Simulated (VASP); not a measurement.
# The band structure of LaS₂

LaS₂ (space group P4/nmm, No. 129); a = 4.046 Å and c = 8.318 Å. These bands were computed with r²SCAN in VASP (8 × 8 × 4 k-points). Zero is the Fermi level.

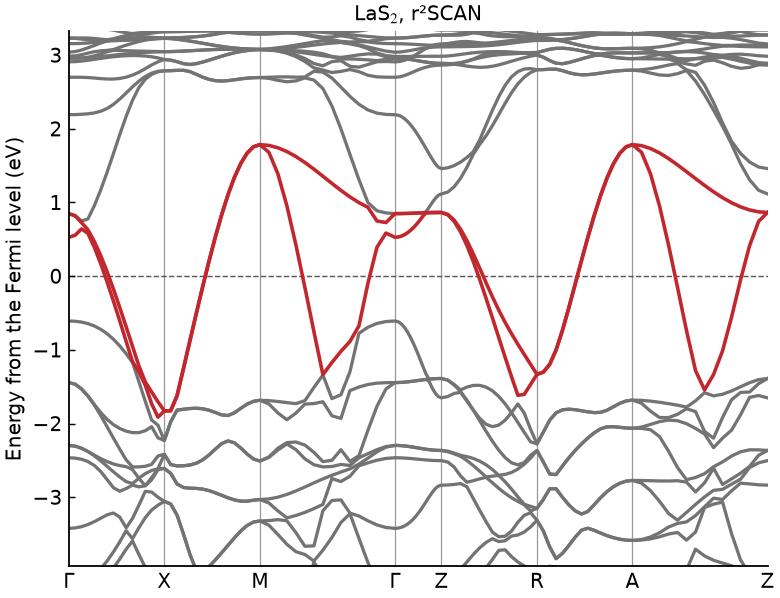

There is no gap: two bands pass through the Fermi level on the path. The lowest of them runs from −1.91 eV between X and Γ (about 7 % of the way from X) to 1.79 eV at M and A. Another, higher up, runs from −1.83 eV at X to 1.79 eV at M and A. The run says nothing on whether this crystal structure is the stable one.

Run time: 5.2 min on 4 MPI ranks of Intel Xeon 6975P-C (Granite Rapids), shared host (VASP, SCF and bands, r2SCAN, LaS2, 6 atoms, k-mesh 8×8×4, cutoff 400 eV).
